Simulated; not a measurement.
## Charge state 0 of V_La in LaOF (R-3m)

Aim: the structure, spin and electronic states of V_La in LaOF (R-3m) with charge 0. The model is a cell of 36 host atoms with 1 La taken out.

Main program and level: unnamed code; plane-wave PAW DFT, PBEsol; relaxation and single points of a defect supercell.

### 1. Starting point

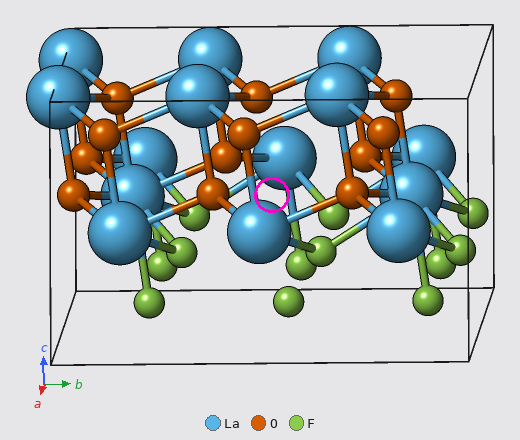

The starting structure, seen slightly off an axis (lanthanum blue, oxygen orange, fluorine green). A ring marks the centre wherever it is empty. Bonds to atoms that aren't drawn are left out. Some periodic images of atoms are drawn too.

The cell holds 35 atoms: 11 La, 12 O and 12 F. Its edges and angles: a = 8.026 Å, b = 12.040 Å, c = 7.079 Å, α = 73.5°, β = 73.5°, γ = 60.0°. It derives from LaOF (space group R-3m). Nearest the centre at fractional (0.371, 0.581, 0.775): O9 at 2.38 Å, O26 at 2.40 Å, O14 at 2.40 Å, O8 at 2.40 Å, F34 at 2.56 Å, F28 at 2.56 Å, F16 at 2.56 Å, F11 at 2.59 Å.

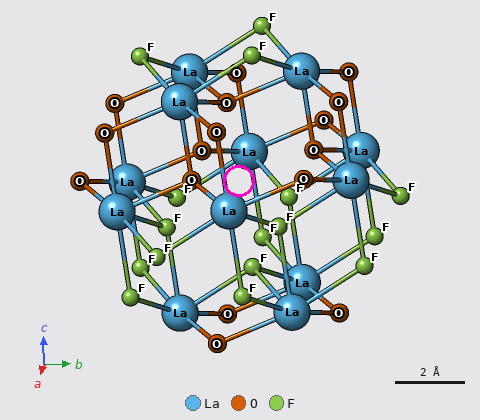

The atoms within 5 Å of the centre. A ring marks the centre wherever it is empty.

Known beforehand: the electronic dielectric constant, (3.78, 3.78, 3.47), and the static one, (15.02, 15.02, 13.46), computed on the host (DFPT, PBEsol).

The cell's shortest repeat is 7.1 Å.

Spin is on, and the cell's moment is fixed at 1 μB.

### 2. Relaxing the atoms, PBEsol

Each atom starts 0.05 Å or so off its site in a random direction. Forces are taken at one point at (¼, ¼, ¼). The electron count is odd, so at least one spin is unpaired; this run locks the moment at 1 μB.

Input file q0_M1.relax/input.yaml:

```yaml
crystal:
  lattice:
    - [-4.01323028, 6.95111876, 0.0]
    - [-12.03969085, 0.0, 0.0]
    - [-2.00661514, 1.15851979, 6.68937331]
  atoms:
    - { symbol: La, position: [0.12912111, 0.08608074, 0.22527337] }
    - { symbol: La, position: [0.37087889, 0.2472526, 0.77472663] }
    - { symbol: O, position: [0.1884472, 0.12563147, 0.86931681] }
    - { symbol: O, position: [0.3115528, 0.20770187, 0.13068319] }
    - { symbol: F, position: [0.06449263, 0.04299509, 0.6130442] }
    - { symbol: F, position: [0.43550737, 0.29033824, 0.3869558] }
    - { symbol: La, position: [0.12912111, 0.41941407, 0.22527337] }
    - { symbol: O, position: [0.1884472, 0.4589648, 0.86931681] }
    - { symbol: O, position: [0.3115528, 0.5410352, 0.13068319] }
    - { symbol: F, position: [0.06449263, 0.37632842, 0.6130442] }
    - { symbol: F, position: [0.43550737, 0.62367158, 0.3869558] }
    - { symbol: La, position: [0.12912111, 0.7527474, 0.22527337] }
    - { symbol: La, position: [0.37087889, 0.91391926, 0.77472663] }
    - { symbol: O, position: [0.1884472, 0.79229813, 0.86931681] }
    - { symbol: O, position: [0.3115528, 0.87436853, 0.13068319] }
    - { symbol: F, position: [0.06449263, 0.70966176, 0.6130442] }
    - { symbol: F, position: [0.43550737, 0.95700491, 0.3869558] }
    - { symbol: La, position: [0.62912111, 0.08608074, 0.22527337] }
    - { symbol: La, position: [0.87087889, 0.2472526, 0.77472663] }
    - { symbol: O, position: [0.6884472, 0.12563147, 0.86931681] }
    - { symbol: O, position: [0.8115528, 0.20770187, 0.13068319] }
    - { symbol: F, position: [0.56449263, 0.04299509, 0.6130442] }
    - { symbol: F, position: [0.93550737, 0.29033824, 0.3869558] }
    - { symbol: La, position: [0.62912111, 0.41941407, 0.22527337] }
    - { symbol: La, position: [0.87087889, 0.58058593, 0.77472663] }
    - { symbol: O, position: [0.6884472, 0.4589648, 0.86931681] }
    - { symbol: O, position: [0.8115528, 0.5410352, 0.13068319] }
    - { symbol: F, position: [0.56449263, 0.37632842, 0.6130442] }
    - { symbol: F, position: [0.93550737, 0.62367158, 0.3869558] }
    - { symbol: La, position: [0.62912111, 0.7527474, 0.22527337] }
    - { symbol: La, position: [0.87087889, 0.91391926, 0.77472663] }
    - { symbol: O, position: [0.6884472, 0.79229813, 0.86931681] }
    - { symbol: O, position: [0.8115528, 0.87436853, 0.13068319] }
    - { symbol: F, position: [0.56449263, 0.70966176, 0.6130442] }
    - { symbol: F, position: [0.93550737, 0.95700491, 0.3869558] }
  host:
    repeats: [2, 3, 1]
    atoms:
      - { symbol: La, position: [0.25824221, 0.25824221, 0.22527337] }
      - { symbol: La, position: [0.74175779, 0.74175779, 0.77472663] }
      - { symbol: O, position: [0.3768944, 0.3768944, 0.86931681] }
      - { symbol: O, position: [0.6231056, 0.6231056, 0.13068319] }
      - { symbol: F, position: [0.12898527, 0.12898527, 0.6130442] }
      - { symbol: F, position: [0.87101473, 0.87101473, 0.3869558] }
basis:
  ecutwfc: 420
  xc_grid: 2
hamiltonian:
  xc: pbesol
kpoints:
  mp_grid: { grid: [1, 1, 1], shift: [0.25, 0.25, 0.25] }
magnetization:
  spin_polarized: true
  initial_magnetization: 1
  spin_locking: { lock_magnetization: hard }
scf:
  occupations: { method: fixed }
  max_iter: 80
output:
  forces: true
  charged_corrections:
    epsilon: [3.78, 3.78, 3.47]
    static_epsilon: [15.02, 15.02, 13.46]
    defect_position: [0.370951, 0.580634, 0.774294]
relax:
  f_tol: 0.02
  max_steps: 80
  random_displacement: { amplitude: 0.05, seed: 7798 }
checkpoint:
  write: "../q0_M1.relax.run"
  compress: false
  write_wavefunctions: true
  write_every: 100000
```

Run with:

```sh
$ dft run input.yaml --threads 4 --pin off --max-ram 6594MiB --backend cpu --events-out ev --progress --plain --runs-dir out
```

Numbers of over 12 decimals in the logs are rounded to 6 here.

The log of the run:

```text
[... repeated set-up lines and file paths are left out, and long positions are rounded to six places ...]
Engine: dft, aarch64-unknown-linux-gnu
Pseudopotentials: kind: paw
Pseudopotential: La, paw, valence charge 11, recommended cutoff 420 eV (normal), La.paw
Pseudopotential: O, paw, valence charge 6, recommended cutoff 420 eV (normal), O.paw
Pseudopotential: F, paw, valence charge 7, recommended cutoff 420 eV (normal), F.paw
Functional definition: PBEsol
  exchange = pbesol_x
  correlation = pbesol_c
Crystal: 35 atoms, lattice volume = 559.829 Å³
Basis set: ecut = 420 eV, 10937 PW (Γ), exchange–correlation on 108×162×96 points (8 copies of the dense FFT grid, shifted against one another)
Bands: 174, of which v1, the nominal top of the filled ones, is band 139 counted from 1 (138 counted from 0)
Symmetry: 1 space group operations
k-points: 1
Non-local potential: La, projectors of the file, l = 0: 3, l = 1: 2, l = 2: 2, l = 3: 3
Non-local potential: O, projectors of the file, l = 0: 2, l = 1: 2, l = 2: 1
Non-local potential: F, projectors of the file, l = 0: 2, l = 1: 2, l = 2: 1
PAW form: soft (Blöchl's): semilocal exchange-correlation on the pseudo side does not see the compensation charge
PAW frozen core: La, regenerated for the run's functional, and the local potential with it (the file was generated under x = pbe(κ = 0.804, μ = 0.219515), c = pbe(β = 0.066725))
PAW frozen core: O, regenerated for the run's functional, and the local potential with it (the file was generated under x = pbe(κ = 0.804, μ = 0.219515), c = pbe(β = 0.066725))
PAW frozen core: F, regenerated for the run's functional, and the local potential with it (the file was generated under x = pbe(κ = 0.804, μ = 0.219515), c = pbe(β = 0.066725))
PAW one-centre angular grid: La, 590 points (default); XC on 64 Gauss nodes
PAW one-centre angular grid: O, 110 points (default); XC on 64 Gauss nodes
PAW one-centre angular grid: F, 110 points (default); XC on 64 Gauss nodes
Initial density: superposition of atomic densities (chi_scale 0.1, normalization cell, long waves kept (reshape's long-wave potential 0.66 eV rms))
Starting moments: Σ|m| = 1 μB on 35 of 35 sites
Initial wavefunctions: pseudopotential atomic-orbital guess
Functional: x = pbesol(κ = 0.804, μ = 0.123457), c = pbesol(β = 0.046)
SCF iter   1: F=—  HF=-84306.243082 eV  |F-HF|=—  |Δ(HF+E_count)|=         —  Δρ=3.06e-1 (↑3.06e-1 ↓3.00e-1)  dr2=4.16e3  dr2_m=1.93e-1  M=1.000 μB ∫|m|=1.045 μB  β_m=0.30  ethr=3.10e-3  ⟨swp⟩=4.0  Hψ=1228  notcnv=0  defer=44
preconditioner: auto → Resta (q_TF=auto, 2.426 Å⁻¹)  ε∞=6.9  [insulator: Δε(μ)=0.011 eV  Ē_g=10.320 eV  n_scr=134 (ndim 8)  ℏωp=25.1 eV  f_vac=0.010  ε∞_Penn≈6.9]
spin=Collinear: Resta preconditioning applied to the charge; magnetization (m = ρ↑ − ρ↓) channel mixes plain (no charge-response kernel on spin).
SCF iter   2: F=—  HF=-84265.606240 eV  |F-HF|=—  |Δ(HF+E_count)|=    4.06e1  Δρ=1.07e-1 (↑1.05e-1 ↓1.07e-1)  dr2=2.75e2  dr2_m=1.66e-1  M=1.000 μB ∫|m|=1.048 μB  β_m=0.27  ethr=3.10e-3  ⟨swp⟩=11.0  Hψ=2851  notcnv=0  defer=66
SCF iter   3: F=—  HF=-84216.967417 eV  |F-HF|=—  |Δ(HF+E_count)|=    4.86e1  Δρ=6.83e-2 (↑6.80e-2 ↓6.83e-2)  dr2=1.32e2  dr2_m=8.27e-2  M=1.000 μB ∫|m|=1.037 μB  β_m=0.63  ethr=3.10e-3  ⟨swp⟩=5.5  Hψ=833  notcnv=0  defer=64
SCF iter   4: F=—  HF=-84186.708521 eV  |F-HF|=—  |Δ(HF+E_count)|=    3.03e1  Δρ=6.36e-2 (↑5.20e-2 ↓6.36e-2)  dr2=1.12e2  dr2_m=4.77e-1  M=1.000 μB ∫|m|=1.146 μB  β_m=0.51  ethr=3.10e-3  ⟨swp⟩=7.5  Hψ=1723  notcnv=0  defer=67
SCF iter   5: F=—  HF=-84174.054737 eV  |F-HF|=—  |Δ(HF+E_count)|=    1.27e1  Δρ=3.24e-2 (↑2.83e-2 ↓3.24e-2)  dr2=2.85e1  dr2_m=2.11e-1  M=1.000 μB ∫|m|=1.154 μB  β_m=0.53  ethr=3.10e-3  ⟨swp⟩=4.5  Hψ=820  notcnv=0  defer=67
SCF iter   6: F=—  HF=-84172.300135 eV  |F-HF|=—  |Δ(HF+E_count)|=    1.75e0  Δρ=3.06e-2 (↑2.88e-2 ↓3.06e-2)  dr2=2.40e1  dr2_m=2.54e-1  M=1.000 μB ∫|m|=1.294 μB  β_m=0.47  ethr=3.10e-3  ⟨swp⟩=3.5  Hψ=647  notcnv=0  defer=67
SCF iter   7: F=—  HF=-84170.400139 eV  |F-HF|=—  |Δ(HF+E_count)|=    1.90e0  Δρ=2.36e-2 (↑1.80e-2 ↓2.36e-2)  dr2=1.22e1  dr2_m=3.36e-1  M=1.000 μB ∫|m|=1.639 μB  β_m=0.43  ethr=3.10e-3  ⟨swp⟩=4.0  Hψ=534  notcnv=0  defer=67
SCF iter   8: F=—  HF=-84169.570911 eV  |F-HF|=—  |Δ(HF+E_count)|=   8.29e-1  Δρ=2.05e-2 (↑1.42e-2 ↓2.05e-2)  dr2=9.19e0  dr2_m=1.78e-1  M=1.000 μB ∫|m|=1.245 μB  β_m=0.36  ethr=3.10e-3  ⟨swp⟩=3.5  Hψ=598  notcnv=0  defer=66
SCF iter   9: F=—  HF=-84169.188930 eV  |F-HF|=—  |Δ(HF+E_count)|=   3.82e-1  Δρ=1.30e-2 (↑6.05e-3 ↓1.30e-2)  dr2=2.63e0  dr2_m=2.22e-1  M=1.000 μB ∫|m|=1.845 μB  β_m=0.40  ethr=3.10e-3  ⟨swp⟩=3.0  Hψ=303  notcnv=0  defer=66
SCF iter  10: F=—  HF=-84169.272373 eV  |F-HF|=—  |Δ(HF+E_count)|=   8.34e-2  Δρ=1.31e-2 (↑5.80e-3 ↓1.31e-2)  dr2=2.89e0  dr2_m=1.32e-1  M=1.000 μB ∫|m|=1.499 μB  β_m=0.31  ethr=9.51e-4  ⟨swp⟩=3.5  Hψ=353  notcnv=0  defer=66
SCF iter  11: F=—  HF=-84169.142736 eV  |F-HF|=—  |Δ(HF+E_count)|=   1.30e-1  Δρ=6.52e-3 (↑6.52e-3 ↓4.64e-3)  dr2=5.94e-1  dr2_m=6.45e-2  M=1.000 μB ∫|m|=1.722 μB  β_m=0.40  ethr=9.51e-4  ⟨swp⟩=3.5  Hψ=342  notcnv=0  defer=67
SCF iter  12: F=—  HF=-84169.168075 eV  |F-HF|=—  |Δ(HF+E_count)|=   2.53e-2  Δρ=9.35e-3 (↑9.35e-3 ↓3.35e-3)  dr2=6.21e-1  dr2_m=1.41e-1  M=1.000 μB ∫|m|=2.172 μB  β_m=0.33  ethr=2.14e-4  ⟨swp⟩=3.5  Hψ=299  notcnv=0  defer=67
SCF iter  13: F=—  HF=-84169.198124 eV  |F-HF|=—  |Δ(HF+E_count)|=   3.00e-2  Δρ=4.84e-3 (↑2.31e-3 ↓4.84e-3)  dr2=2.11e-1  dr2_m=4.04e-2  M=1.000 μB ∫|m|=2.182 μB  β_m=0.53  ethr=2.14e-4  ⟨swp⟩=3.0  Hψ=401  notcnv=0  defer=67
SCF iter  14: F=—  HF=-84169.248667 eV  |F-HF|=—  |Δ(HF+E_count)|=   5.05e-2  Δρ=6.30e-3 (↑6.30e-3 ↓4.56e-3)  dr2=3.16e-1  dr2_m=8.64e-2  M=1.000 μB ∫|m|=2.543 μB  β_m=0.44  ethr=7.63e-5  ⟨swp⟩=3.5  Hψ=551  notcnv=0  defer=67
SCF iter  15: F=—  HF=-84169.270402 eV  |F-HF|=—  |Δ(HF+E_count)|=   2.17e-2  Δρ=4.09e-3 (↑4.09e-3 ↓3.17e-3)  dr2=9.32e-2  dr2_m=4.10e-2  M=1.000 μB ∫|m|=2.622 μB  β_m=0.67  ethr=7.63e-5  ⟨swp⟩=4.0  Hψ=517  notcnv=0  defer=67
SCF iter  16: F=—  HF=-84169.300607 eV  |F-HF|=—  |Δ(HF+E_count)|=   3.02e-2  Δρ=4.78e-3 (↑2.77e-3 ↓4.78e-3)  dr2=2.09e-1  dr2_m=4.12e-2  M=1.000 μB ∫|m|=2.725 μB  β_m=0.84  ethr=3.37e-5  ⟨swp⟩=4.0  Hψ=571  notcnv=0  defer=67
SCF iter  17: F=—  HF=-84169.311585 eV  |F-HF|=—  |Δ(HF+E_count)|=   1.10e-2  Δρ=3.63e-3 (↑1.93e-3 ↓3.63e-3)  dr2=1.42e-1  dr2_m=1.35e-2  M=1.000 μB ∫|m|=2.690 μB  β_m=0.89  ethr=3.37e-5  ⟨swp⟩=5.0  Hψ=529  notcnv=0  defer=67
[...]
SCF iter  12: F=—  HF=-84170.747510 eV  |F-HF|=—  |Δ(HF+E_count)|=   2.89e-7  Δρ=1.35e-5 (↑1.35e-5 ↓1.14e-5)  dr2=3.52e-6  dr2_m=2.90e-7  M=1.000 μB ∫|m|=2.437 μB  β_m=0.47  ethr=3.11e-9  ⟨swp⟩=2.0  Hψ=432  notcnv=0  defer=54
SCF iter  13: F=—  HF=-84170.747510 eV  |F-HF|=—  |Δ(HF+E_count)|=   1.32e-7  Δρ=4.95e-6 (↑4.27e-6 ↓4.95e-6)  dr2=2.54e-7  dr2_m=6.32e-8  M=1.000 μB ∫|m|=2.437 μB  β_m=0.68  ethr=1.27e-9  ⟨swp⟩=1.5  Hψ=295  notcnv=0  defer=54
SCF iter  14: F=—  HF=-84170.747510 eV  |F-HF|=—  |Δ(HF+E_count)|=   1.09e-7  Δρ=6.04e-6 (↑4.98e-6 ↓6.04e-6)  dr2=7.06e-7  dr2_m=4.06e-8  M=1.000 μB ∫|m|=2.437 μB  β_m=0.68  ethr=3.61e-11  ⟨swp⟩=4.0  Hψ=1058  notcnv=0
SCF iter  15: F=—  HF=-84170.747510 eV  |F-HF|=—  |Δ(HF+E_count)|=   2.97e-8  Δρ=5.07e-6 (↑1.69e-6 ↓5.07e-6)  dr2=3.04e-7  dr2_m=2.45e-8  M=1.000 μB ∫|m|=2.437 μB  β_m=0.56  ethr=9.18e-11  ⟨swp⟩=2.0  Hψ=524  notcnv=0  defer=54
SCF iter  16: F=-84170.747510 eV  HF=-84170.747510 eV  |F-HF|=1.56e-8  |Δ(HF+E_count)|=   9.98e-9  Δρ=1.37e-6 (↑8.43e-7 ↓1.37e-6)  dr2=2.43e-8  dr2_m=2.75e-9  M=1.000 μB ∫|m|=2.437 μB  ethr=3.61e-11  ⟨swp⟩=2.0  Hψ=905  notcnv=0
SCF 11 converged in 16 iterations: F = -84170.747510 eV  dr2 = 2.43e-8
relax step  11: F+E_penalty+E_count = -84170.74750971 eV  Δ(F+E_penalty+E_count) = -6.678e-4 eV  max|allowed force component| = 1.231e-2 eV/Å  Δτ_max = 0.0124 Å  (16 SCF iters, accepted)
NSCF: frozen V_eff on 1 k-points
the band table was solved once a step of the walk had ended and its energy, with any forces and stress, was formed, with the checks that follow a solve (2051 applications of the Hamiltonian). They found nothing against the state; [...]
SCF converged after 16 iterations
Stability checked in part: among states of this total moment the steps that led to this state did not find it unstable. No probe was made; neither looks for a lower state of another moment (fixed_total_moment; see scf.lower_state_search)
Magnetization: 1.0000 μB (139.0000 up, 138.0000 down)
Absolute magnetization: 2.4571 μB (∫|ρ↑−ρ↓|, with the PAW one-centre terms)
Spin contamination: 0.7842 ħ² per cell (⟨S²⟩ above its minimum at these occupations)
Per-site moments (μB) at R_I (Å): [(-0.00063159, 0.976051), (-0.00109366, 0.966416), (-0.029750, 0.985547), [... 32 left out ...]
Free energy (F): -84170.747510 eV
Harris-Foulkes:  -84170.747510 eV  (|F-HF|=1.56e-8)
Internal energy: -84170.747510 eV  (E = F + TS)
E sigma→0 (E₀):  -84170.747510 eV
Fermi energy:    7.122629 (↑ 7.122629, ↓ 7.102408) eV
--- Per-component energies (eV) ---
  E_band       = -703.750958
  E_kinetic    = 6693.715172
  E_local      = -15552.936201  (includes V_loc(G=0)·N_el)
  E_nonlocal   = 2544.916409
  E_hartree    = 5761.934927
  E_xc         = -3350.563594
  E_vxc        = -3972.215060  (∫ρ·V_xc dr)
  E_paw        = -62773.120047  (= ΣΔE_a)
  E_vpaw       = -1941.151962  (= ΣTr[D̂ρ^β])
  E_aug_tail   = 0.052951  (compensation charges beyond the density's cutoff)
  E_ewald      = -17497.544497
  E_core_change = 2.797371  (= ΣΔE_core)
  E_smearing   = -0.000000  (= −TS)
  E_closure    = 0.000000  (closes the sum)
  Σ components = -84170.747510   (vs F -84170.747510, Δ=0.00e0)
--- Forces (eV/Å), atoms counted from 1 ---
  atom   1  La     0.00246464     0.00741092    -0.00198662
  atom   2  La     0.00204176    -0.00465057    -0.00416564
  atom   3  O     -0.00895123     0.00254675    -0.00295271
  atom   4  O      0.00139357     0.00499602     0.00949116
  atom   5  F     -0.00256891     0.00243186    -0.00072907
  atom   6  F     -0.00317071    -0.00039744     0.00320546
  atom   7  La    -0.00813877     0.00912420     0.00659085
  atom   8  O      0.00030100    -0.00978092    -0.00046797
  atom   9  O      0.00349724    -0.00310135     0.00094087
  atom  10  F     -0.00419091     0.00000234    -0.00205724
  atom  11  F     -0.00130984    -0.00041479    -0.00223546
  atom  12  La    -0.00311260     0.00726018    -0.00058658
  atom  13  La     0.00185594    -0.00048952     0.00197033
  atom  14  O     -0.00209230     0.00313961     0.00199512
  atom  15  O      0.00167133    -0.00047568     0.00477092
  atom  16  F     -0.00024135    -0.00346428    -0.00481773
  atom  17  F      0.00333826     0.00199227     0.00193248
  atom  18  La     0.00152794    -0.00191579    -0.00236666
  atom  19  La     0.00090051    -0.00715423     0.00170730
  atom  20  O     -0.00048148     0.00514492    -0.00123280
  atom  21  O      0.00160747    -0.00224136     0.00021335
  atom  22  F     -0.00049368    -0.00045171    -0.00166438
  atom  23  F     -0.00084377    -0.00211938    -0.00124662
  atom  24  La     0.00355267    -0.00358970     0.00657545
  atom  25  La    -0.00038962    -0.00235232     0.00017159
  atom  26  O      0.00268117     0.00208513    -0.00331632
  atom  27  O      0.00551486     0.00735777    -0.01230606
  atom  28  F      0.00064172    -0.00074006    -0.00530998
  atom  29  F      0.00361374    -0.00124466     0.00549039
  atom  30  La    -0.00405373    -0.00187906     0.00235697
  atom  31  La    -0.00127327     0.00087081     0.00168347
  atom  32  O      0.00088540    -0.00464343    -0.00473475
  atom  33  O      0.00066213    -0.00348765     0.00485338
  atom  34  F      0.00364951     0.00301256    -0.00110950
  atom  35  F     -0.00051502    -0.00288428    -0.00058595
  max |Σ_I F_I| component: 1.03e-4 eV/Å
--- Band table (eV) ---
  k-point 0 ↑: bands = ["-22.2632", "-22.1540", "-22.1315", "-22.1172", [... 166 left out ...] "12.8338", "12.8423", "12.8495", "12.8557"]
  k-point 0 ↓: bands = ["-22.2624", "-22.1528", "-22.1305", "-22.1159", [... 166 left out ...] "12.8354", "12.8429", "12.8510", "12.8570"]
--- Relaxed structure (11 steps of the walk, 9 accepted, 0 SCFs on fresh bases) ---
  F+E_penalty+E_count = -84170.74750971 eV   max|allowed force component| = 1.231e-2 eV/Å
  atoms:
    - { symbol: La, position: [0.129016, 0.087287, 0.225453] }
    - { symbol: La, position: [0.371308, 0.247713, 0.770175] }
    - { symbol: O, position: [0.187314, 0.125842, 0.868301] }
    - { symbol: O, position: [0.316490, 0.206195, 0.128297] }
    - { symbol: F, position: [0.061835, 0.043257, 0.613530] }
    - { symbol: F, position: [0.433636, 0.289181, 0.383970] }
    - { symbol: La, position: [0.133039, 0.418417, 0.224418] }
    - { symbol: O, position: [0.163631, 0.447386, 0.880638] }
    - { symbol: O, position: [0.316795, 0.538802, 0.137233] }
    - { symbol: F, position: [0.060403, 0.375204, 0.609608] }
    - { symbol: F, position: [0.444160, 0.626487, 0.361129] }
    - { symbol: La, position: [0.133493, 0.750271, 0.238685] }
    - { symbol: La, position: [0.370835, 0.912557, 0.774743] }
    - { symbol: O, position: [0.171595, 0.807470, 0.890744] }
    - { symbol: O, position: [0.312705, 0.878173, 0.134278] }
    - { symbol: F, position: [0.033829, 0.721029, 0.607133] }
    - { symbol: F, position: [0.430829, 0.962689, 0.385967] }
    - { symbol: La, position: [0.630710, 0.084527, 0.227911] }
    - { symbol: La, position: [0.864274, 0.248451, 0.771446] }
    - { symbol: O, position: [0.688332, 0.121577, 0.874087] }
    - { symbol: O, position: [0.812861, 0.206975, 0.129796] }
    - { symbol: F, position: [0.566622, 0.040758, 0.614044] }
    - { symbol: F, position: [0.942043, 0.289907, 0.381822] }
    - { symbol: La, position: [0.628323, 0.420194, 0.236301] }
    - { symbol: La, position: [0.864305, 0.586740, 0.767734] }
    - { symbol: O, position: [0.701919, 0.451559, 0.885716] }
    - { symbol: O, position: [0.817807, 0.541220, 0.129140] }
    - { symbol: F, position: [0.579440, 0.356983, 0.605942] }
    - { symbol: F, position: [0.944195, 0.618948, 0.380440] }
    - { symbol: La, position: [0.626333, 0.751512, 0.237230] }
    - { symbol: La, position: [0.872989, 0.908993, 0.776452] }
    - { symbol: O, position: [0.682156, 0.793318, 0.881327] }
    - { symbol: O, position: [0.811402, 0.873729, 0.136931] }
    - { symbol: F, position: [0.579236, 0.723668, 0.602320] }
    - { symbol: F, position: [0.935857, 0.960666, 0.384750] }
```

The job ended after 3.6 min (4 threads of Arm Neoverse V1, shared host; peak memory 1.4 GiB).

(Part 1 of 2 ends here.)

[Logs are printed without paths, hosts, clocks, repeated set-up lines and the standing remarks that a program may print on its own settings, such as how far it seeks lower states.]

[Hosts, paths, dates, database ids (printed as entryN), source tags and the programs' standing remarks are cut or masked in the printed files.]

[A defect's name tells the site on which it was built; relaxed atoms can leave that site.]

[For some hosts the program warned that the k-mesh of the response run may be too coarse for force constants and the static dielectric constant; such warnings are not shown here.]
